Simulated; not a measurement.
# Pb_Al in AlN (F-43m), charge +1, part 2 of 2

One charge state (+1) of a substitutional impurity in AlN (F-43m), run in a cell of 54 host atoms with 1 Al taken out and 1 Pb put in.

Plane-wave PAW DFT, r2SCAN; relaxation and single points of a defect supercell at fixed charge in a uniform background.

So far: The structure; Relaxing the atoms, r2SCAN.

### Step 3. Single point

Level of this step: plane-wave PAW DFT, r2SCAN; single point of a charged defect supercell on the structure relaxed with r2SCAN; PAW set soft_1.

The relaxed structure is kept and the sampling changed to a 2×2×2 shifted mesh. This run also reports how far each state near the gap is spread.

The sampling is now a 2×2×2 shifted mesh.

qp1.point/input.yaml

```yaml
crystal:
  checkpoint: "../qp1.relax.run"
  host: checkpoint
total_charge: 1
basis:
  ecutwfc: 500
  xc_grid: 2
hamiltonian:
  xc: r2scan
  pseudopotentials: { kind: paw, paw: { folder: soft_1 } }
kpoints:
  mp_grid: { grid: [2, 2, 2], shift: [0.5, 0.5, 0.5] }
scf:
  occupations: { method: fermi_dirac, width: 0.01 }
  max_iter: 100
output:
  forces: true
  eigenvalues: true
  charged_corrections:
    epsilon: 4.64
    static_epsilon: 8.51
    defect_position: [0.333333, 0.666667, 0.666667]
  eigenstates: { localisation: true }
  populations: true
  band_densities: [{ bands: [v1, v1] }, { bands: [c1, c1] }]
  write_density: true
  write_potential: true
  volumetric_format: npy
  elf: true
checkpoint:
  read: "../qp1.relax.run"
  write: "../qp1.point.run"
  compress: false
  write_wavefunctions: false
  write_every: 100000
```

Started as:

```bash
dft run input.yaml --threads 4 --pin off --max-ram 7536MiB --backend cpu --events-out ev --progress --plain --runs-dir out
```

Numbers of over 12 decimals in the logs are rounded to 6 here.

Output:

```text
[...]
crystal.checkpoint: the structure is that of <dir>, a `relax` run, at its step 5: its result, under r2scan at a charge of 1 e; 54 atoms read, 0 with a starting moment; crystal.structure_sha256 for this input is
[...]
Crystal: 54 atoms, lattice volume = 563.102 Å³
Basis set: ecut = 500 eV, 14331 PW (Γ), exchange–correlation on 144×144×144 points (8 copies of the dense FFT grid, shifted against one another)
Bands: 167, of which v1, the nominal top of the filled ones, is band 113 counted from 1 (112 counted from 0)
Symmetry: 1 space group operations
[...]
k-points: 4 of 8 (time reversal used)
[...]
Stability of the state it starts from, as read at its close in the unpolarized treatment: not read negative (Ritz values of 1 − χ₀K, real part plus size of imaginary part, from 0.99 to 1.4, by its mixing steps under no symmetry)
[...]
SCF iter   7: F=-36453.436453 eV  HF=-36453.436453 eV  |F-HF|=8.74e-9  |Δ(HF+E_count)|=   1.52e-7  Δρ=2.30e-6  dr2=2.68e-8  dr2_τ=4.95e-9  ethr=4.42e-11  ⟨swp⟩=23.8  Hψ=7153  notcnv=0
SCF 1 converged in 7 iterations: F = -36453.436453 eV  dr2 = 2.68e-8
[...]
SCF converged after 7 iterations
Free energy (F): -36453.436453 eV
[...]
Internal energy: -36453.436453 eV  (E = F + TS)
E sigma→0 (E₀):  -36453.436453 eV
Fermi energy:    8.922632 eV
[...]
--- Forces (eV/Å), atoms counted from 1 ---
  atom   1  Al     0.03005505     0.04827465     0.04344207
  atom   2  N     -0.04008778    -0.04102765    -0.03692126
  [... 2 atoms left out ...]
  atom   5  Al     0.02157730     0.06600401     0.06916117
  [... 7 atoms left out ...]
  atom  13  Al     0.02268402     0.07070203     0.06310669
  [... 3 atoms left out ...]
  atom  17  Al     0.02248061     0.02334886     0.02425641
  atom  18  N      0.15145392    -0.03690598    -0.03534961
  [... 2 atoms left out ...]
  atom  21  Al     0.06524845     0.07502156     0.01736644
  [... 3 atoms left out ...]
  atom  25  Al     0.06484645     0.01748719     0.07680459
  [... 4 atoms left out ...]
  atom  30  N     -0.03170002     0.15162869    -0.03520450
  [... 3 atoms left out ...]
  atom  34  N     -0.03498057    -0.03588102     0.15013141
  atom  35  Pb    -0.01329335    -0.00045307    -0.00105501
  atom  36  N     -0.11439917    -0.11521189    -0.11347765
  [... 18 atoms left out ...]
  max |Σ_I F_I| component: 1.04e-2 eV/Å
--- Charged-cell corrections in eV (Makov–Payne, q = +1.000 e, ε = 4.640 of the electrons, 8.510 with the ions) ---
[...]
E_corr1          = +0.542727  (monopole, q²α_M/2εL)
  F Makov-Payne    = n/a  (the rows are of the electrons' constant alone; dft place-levels tells what screens the charge)
[...]
--- Band table (eV) ---
[...]
[... further k-points left out ...]
--- Löwdin populations: 54 sites ---
  site symbol       q [e]
     0     Al      1.8772
     1      N      6.0384
  [... 2 atoms left out ...]
     4     Al      1.8766
  [... 7 atoms left out ...]
    12     Al      1.8766
  [... 3 atoms left out ...]
    16     Al      1.8760
    17      N      5.9567
  [... 2 atoms left out ...]
    20     Al      1.8767
  [... 3 atoms left out ...]
    24     Al      1.8767
  [... 4 atoms left out ...]
    29      N      5.9563
  [... 3 atoms left out ...]
    33      N      5.9563
    34     Pb     12.6828
    35      N      5.9504
  [... 18 atoms left out ...]
  spilling = 0.007755 (of n_electrons = 226.000000)
--- Band densities, each state counted as filled ---
  window                                       electrons  max residual (eV)  cut levels
  bands: [v1, v1]                               2.000000             2.7e-9           1
  bands: [c1, c1]                               2.000000             1.8e-4           0
```

Wall time 51 s (4 threads of Arm Neoverse V1, shared host); peak memory 2.6 GiB; 3.2 min of CPU time.

Under r2SCAN at a 2×2×2 shifted mesh the largest force component on this structure is 0.15 eV/Å, so it isn't at rest in these settings.

States next to the filling edge at the first k-point, on the run's own zero (eigenstates.tsv). The participation number counts the atoms that a state is spread over, of 54; bands count from 0.

```tsv
spin	band	energy (eV)	occupation	participation	largest share on	share
both	107	6.796	2.00	26.2	N28	0.09
both	108	6.797	2.00	26.1	N16	0.09
both	109	6.886	2.00	27.1	N50	0.07
both	110	6.887	2.00	27.1	N30	0.08
both	111	7.095	2.00	33.3	N2	0.05
both	112	7.095	2.00	33.3	N44	0.05
both	113	10.743	0.00	7.9	Pb35	0.23
both	114	12.205	0.00	48.5	Pb35	0.05
both	115	12.263	0.00	48.2	Pb35	0.05
both	116	12.263	0.00	48.2	Pb35	0.05
both	117	12.677	0.00	47.2	Pb35	0.06
```

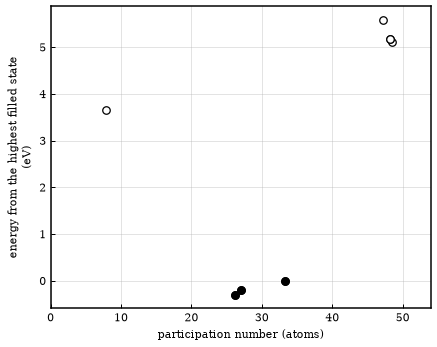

States next to the filling edge at the first k-point: energy against spread. Filled marks are occupied, open marks empty.

Under r2SCAN at the first k-point of a 2×2×2 shifted mesh, the highest filled state is spread over 33 of 54 atoms, and the lowest empty one, 3.65 eV above it, is spread over 8 of 54 atoms.

Löwdin populations of the atoms near the centre, and their excess over far atoms of the same element, which can also hold differences between inequivalent host sites (the log counts sites from 0):

```tsv
atom	distance from the centre (Å)	electrons	excess
Pb35	0.03	12.683	-
N18	2.09	5.957	-0.088
N34	2.09	5.956	-0.089
N30	2.10	5.956	-0.089
N36	2.14	5.950	-0.094
Al5	3.14	1.877	0.002
Al13	3.14	1.877	0.002
Al17	3.14	1.876	0.001
```

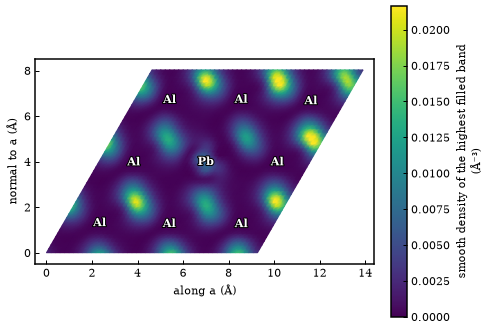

Smooth density of the highest filled band in the ac plane at fractional y = 0.667, through the centre, with atoms of Al and Pb within 0.45 Å of it.

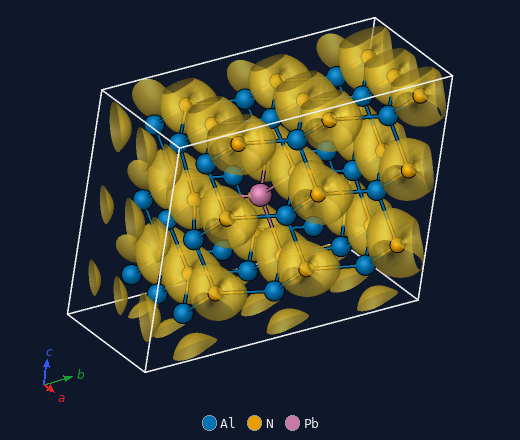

Surface of smooth density of the highest filled band = 0.0067 Å⁻³, which holds about 70 % of the integral of its size.

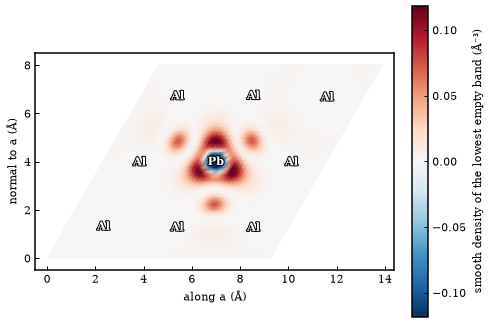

Smooth density of the lowest empty band in the ac plane at fractional y = 0.667, through the centre, with atoms of Al and Pb within 0.45 Å of it.

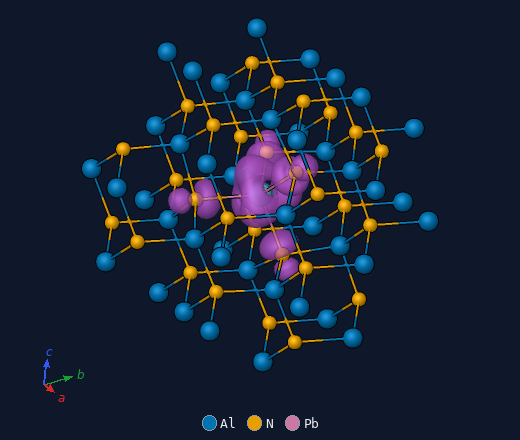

Surfaces of smooth density of the lowest empty band = ±0.061 Å⁻³, which hold about 50 % of the integral of its size. The two colours are the two signs. Atoms within 5.5 Å of the centre are drawn.

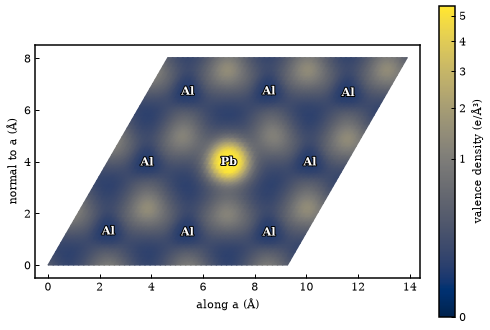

Valence density in the ac plane at fractional y = 0.667, through the centre, with atoms of Al and Pb within 0.45 Å of it. It is the smooth field of the valence electrons, not physical close to the nuclei. The colour scale is stretched toward low values.

From the caveats of place-levels on the r2SCAN run of this state at a 2×2×2 shifted mesh, each cut to its opening words:

- charge +1: its alignment with the host at atomic sites is doubtful: the mean over the far sites moves by +0.0660 eV from their farther parts to their nearer, more than [...]

### Step 4. Results

```yaml
charge: +1
total_moment: none, the run has no spin polarisation
energy_gained_in_the_first_finished_relaxation_of_this_state_as_set_up: 4.45 eV, from the randomly displaced start
largest_displacement_from_the_ideal_sites: 0.24 Å
neighbours_of_pb35: N 2.10, N 2.10, N 2.10, N 2.11, Al 3.14, Al 3.14, Al 3.14, Al 3.15, Al 3.15, Al 3.15, Al 3.15, Al 3.15, Al 3.15, Al 3.17 Å
correction_by_place_levels_image_charge_and_alignment_r2scan: 0.75 eV
move_of_pb35_off_its_site: 0.02 Å
highest_filled_state_at_the_first_k_point: spread over 33 of 54 atoms
lowest_empty_state_at_the_first_k_point: 3.65 eV above it, spread over 8 of 54 atoms
```

In words: At charge +1 the cell relaxes by 4.45 eV from its start (a figure that depends in part on that start) in its first finished relaxation; after the last one (r2SCAN) atoms stand up to 0.24 Å from the ideal sites; at the first k-point the highest filled state is spread over 33 of 54 atoms and the lowest empty one lies 3.65 eV above it. place-levels (r2SCAN) holds charge +1 at 0 μB (lowest) and 2 μB (3.24 eV over the lowest), and puts (+1/0) at 3.23 eV above the valence top, with a gap of 3.92 eV. The energy fell by 4.446 eV from the randomly displaced start; against the sites as typed, N36 ends farthest off, by 0.24 Å, once the mean shift is taken out. Against a neutral run at the same places, place-levels reads the difference in charge as narrow (1.11 Å where it is widest against the cell, wide from 1.31 Å); the carrier so read can be that of either run. Limits: r2SCAN makes the gap too small and tends to spread out bound carriers; spin–orbit coupling, which can matter with heavy atoms, is left out; force components of up to 0.15 eV/Å remain in a run at the final settings.

[Logs are printed without paths, hosts, clocks, repeated set-up lines and the standing remarks that a program may print on its own settings, such as how far it seeks lower states.]

[Hosts, paths, dates, database ids (printed as entryN), source tags and the programs' standing remarks are cut or masked in the printed files.]

[A defect's name tells the site on which it was built; relaxed atoms can leave that site.]

[For some hosts the program warned that the k-mesh of the response run may be too coarse for force constants and the static dielectric constant; such warnings are not shown here.]
